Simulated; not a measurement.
# SiPO+ (triplet): trial inputs and their diagnosis

3 inputs are run for SiPO+ (triplet) as typed; the log has to tell whether the result can be used and what must change.

Computed with an electronic-structure code, Gaussian basis. Level: the settings change from run to run.

35 further runs of the same task are left out: 11 for a known fault of the program, 11 that didn't finish, 13 set aside as unsound or not needed. Runs told in other sessions of the task aren't counted.

### Step 1. The geometry

The geometry is a PBE0/def2-TZVP stationary point (not a proven minimum) of the parent state, kept for this charge and spin.

3 atoms, charge 1, spin multiplicity 3.

Atoms are counted from 1 here; the program's logs count them from 0.

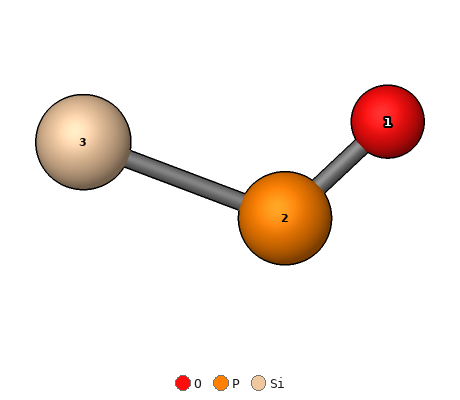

The structure; oxygen red, phosphorus orange, silicon light orange; atoms are numbered from 1 in the order of the file.

### Step 2. Attempt 1

File in.yaml:

```yaml
crystal:
  periodic: [false, false, false]
  atoms:
    - {symbol: O, position_ang: [0.000000, -0.621986, 1.603231]}
    - {symbol: P, position_ang: [0.000000, 0.473546, 0.601473]}
    - {symbol: Si, position_ang: [0.000000, -0.167920, -1.576637]}
basis:
  gaussian: {orbitals: def2-SVP}
total_charge: 1
correlation: {method: fic_mrcisd_q, electrons: all, active_space: {window: {electrons: 4, orbitals: 4}}}
magnetization: {spin_polarized: true, initial_magnetization: 2}
```

Run with:

```
> dft run in.yaml --threads 1 --pin off --events-out ev --progress --plain --max-ram 2393MiB
```

The log of the run:

```text
Error: invalid value for `correlation.active_space`: it starts from restricted Hartree–Fock orbitals; set hamiltonian.xc: hf without magnetization.spin_polarized
```

It took 0.03 s on 1 thread of Arm Neoverse V1, shared host.

**Diagnosis.** The run was refused. An active space is asked on unrestricted orbitals. To mend it, drop spin_polarized: true.

### Step 3. Attempt 2

File in.yaml:

```yaml
crystal:
  periodic: [false, false, false]
  atoms:
    - {symbol: O, position_ang: [0.000000, -0.621986, 1.603231]}
    - {symbol: P, position_ang: [0.000000, 0.473546, 0.601473]}
    - {symbol: Si, position_ang: [0.000000, -0.167920, -1.576637]}
basis:
  gaussian: {orbitals: cc-pVDZ}
total_charge: 1
magnetization: {spin_polarized: false, initial_magnetization: 2}
correlation: {method: fic_mrcisd_q, electrons: outside_noble_gas, active_space: {window: {electrons: 4, orbitals: 4}, states: [{multiplicity: 3, weights: [1, 1]}], root: 2}}
```

Same command.

The log of the run:

```text
Error: the active space averages no state 2, counted from zero
```

Run time: 0.03 s. Hardware: 1 thread of Arm Neoverse V1, shared host.

**Diagnosis.** The run was refused. The root asked for lies beyond the states averaged. Fix: average more states or name a lower root.

### Step 4. Attempt 3

File in.yaml:

```yaml
crystal:
  periodic: [false, false, false]
  atoms:
    - {symbol: O, position_ang: [0.000000, -0.621986, 1.603231]}
    - {symbol: P, position_ang: [0.000000, 0.473546, 0.601473]}
    - {symbol: Si, position_ang: [0.000000, -0.167920, -1.576637]}
basis:
  gaussian: {orbitals: cc-pVDZ}
total_charge: 1
magnetization: {spin_polarized: false, initial_magnetization: 2}
correlation: {method: mp2, frozen_orbitals: {O: 9}}
output: {forces: true}
```

The command is unchanged.

The log of the run:

```text
Functional definition: HF
  name "HF"
  cite "Fock, Z. Phys. 61, 126 (1930) doi:10.1007/BF01340294"
  parent pbe
  exchange = exact_x
  correlation = 0
Error: "frozen_orbitals" has no count for P
```

Wall time 0.06 s (1 thread of Arm Neoverse V1, shared host).

**Diagnosis.** The run was refused. The frozen-orbital counts are incomplete or too large. Fix: leave frozen_orbitals out, or give each element a count that its core has.

### Step 5. Summary

| attempt | level | ended | cause | time |
| --- | --- | --- | --- | --- |
| 1 | MRCISD+Q(4,4)/def2-SVP | refused | an active space is asked on unrestricted orbitals | 0.03 s |
| 2 | MRCISD+Q(4,4)/cc-pVDZ | refused | the root asked for lies beyond the states averaged | 0.03 s |
| 3 | MP2 on ROHF/cc-pVDZ | refused | the frozen-orbital counts are incomplete or too large | 0.06 s |

3 refused.
